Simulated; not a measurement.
# Ge on the Si site in Si: how the atoms around it move

Ge on the Si site in Si, a crystal with space group Fd3̄m: charge state −1, in a supercell of 72 atoms whose total spin moment was set to 1 μB. The atoms were relaxed with PBEsol.

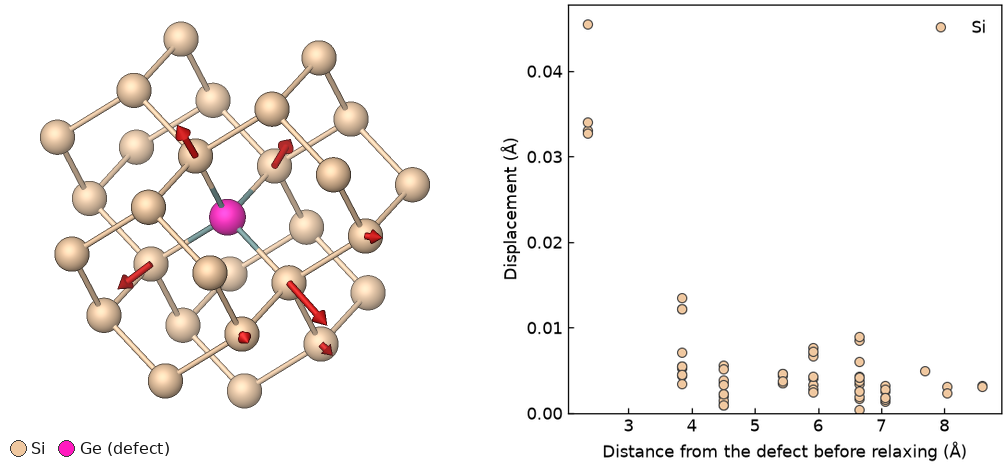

Left: the surroundings of the defect before relaxing, with arrows 33 times as long as the displacements. Right: how far each other atom moves.

The nearest neighbours of the Ge atom are four Si. Their distance from it grows from 2.35 to 2.39 Å on average. The largest displacement of another atom is 0.05 Å; beyond 5.8 Å, half the shortest distance between a defect and its periodic image, no atom moves by more than 0.01 Å.

The run (relaxation of atoms, PBEsol, spin-polarised, Si71Ge, 72 atoms, charge -1, k-mesh 1×1×1, cutoff 420 eV) took 45 s on 4 threads of Intel Xeon Platinum 8488C (Sapphire Rapids), shared host.
